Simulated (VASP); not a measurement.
```xyz
8
Lattice="5.6764 0.0000 0.0000 0.0000 5.6764 0.0000 0.0000 0.0000 5.6764" Properties=species:S:1:pos:R:3 pbc="T T T"
Lu    2.8382    0.0000    0.0000
Lu    0.0000    2.8382    0.0000
Lu    0.0000    0.0000    2.8382
Lu    2.8382    2.8382    2.8382
As    0.0000    0.0000    0.0000
As    2.8382    2.8382    0.0000
As    2.8382    0.0000    2.8382
As    0.0000    2.8382    2.8382
```

Space group Fm-3m; a structure from a database of computed crystals, not necessarily the ambient phase.

Level of theory: VASP, Kohn-Sham DFT of a periodic cell, PBE, VASP PAW PBE potentials, recommended.

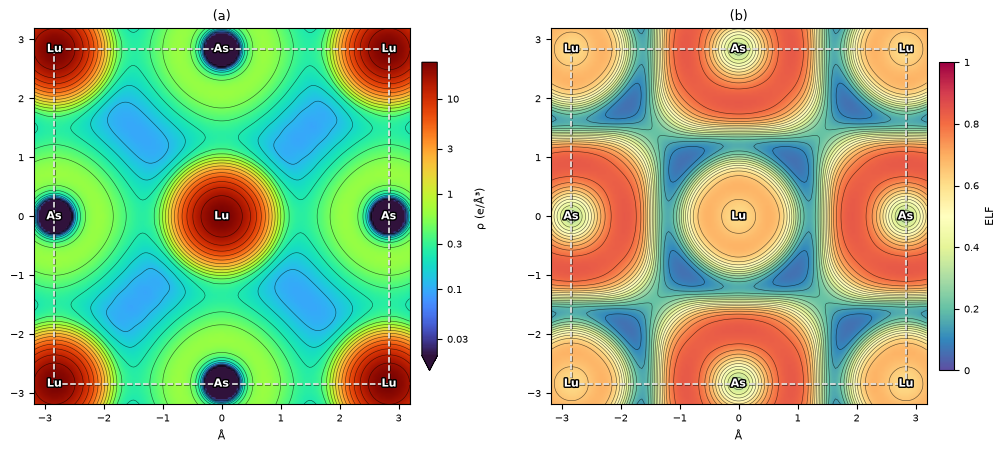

LuAs. (a) valence electron density; (b) electron localisation function on the (010) plane of the conventional cell.

The density is the valence pseudo-density of a PAW calculation; it isn't the true density close to the nuclei.

### Read the bonding off the picture.

- Atoms in the plane: Lu and As.
- Lu–As (2.84 Å): ρ at the midpoint is about 0.27 e/Å³; the ELF is about 0.35 at the midpoint.
- Between the atoms the lowest density in this plane is 0.09 e/Å³.
- The features right at Lu lie inside the PAW spheres, where the map follows smoothed inner orbitals and isn't to be read closely.

Timing: the PBE single point behind this (2 atoms in its input) took 75 s of wall time on one MPI rank of Intel Xeon Platinum 8375C (Ice Lake). Command: `mpirun -np 1 vasp_std > vasp.out`. The host was shared with other jobs, which can slow a run.
